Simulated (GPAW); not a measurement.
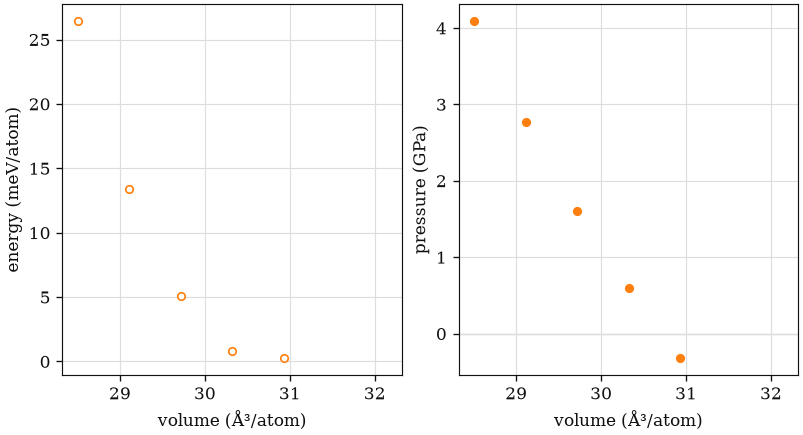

The figure shows the energy and pressure against volume for Pb, space group Fm-3m (No. 225).

Cell as given: a = 3.500 Å, b = 3.500 Å, c = 3.500 Å, α = 60.00°, β = 60.00°, γ = 60.00°; 1 atom.

How it was computed, with GPAW 26.7.0: PAW DFT in plane waves, on a grid or in atomic orbitals, no spin polarisation; energies at scaled volumes of the given cell, shape and fractions fixed, counted from the fit's minimum, third-order Birch-Murnaghan fit. Level: r4SCAN.

| setting | value |
| --- | --- |
| k mesh | 9×9×9 |
| occupations | Fermi–Dirac |
| smearing width | 0.05 eV |
| potentials | GPAW PAW data sets (gpaw data 1.2.1) |
| wave cutoff | 600 eV |
| program settings | basis pw |

The points at volume 31.54 Å³/atom and 32.14 Å³/atom are left out of the plot. What values does the calculation give there?

```tsv
volume (Å³/atom)	energy (meV/atom)	pressure (GPa)
31.54	2.64	-1.15
32.14	8.38	-1.91
```

Limits of the calculation: the fit and the printed pressures don't fully agree, or the minimum lies near the end of the range; spin-orbit coupling left out, heavy elements.

The r4SCAN equation of state behind this took 4.7 min of wall time on one thread of Arm Neoverse V1. The host was shared, so the time is rough.
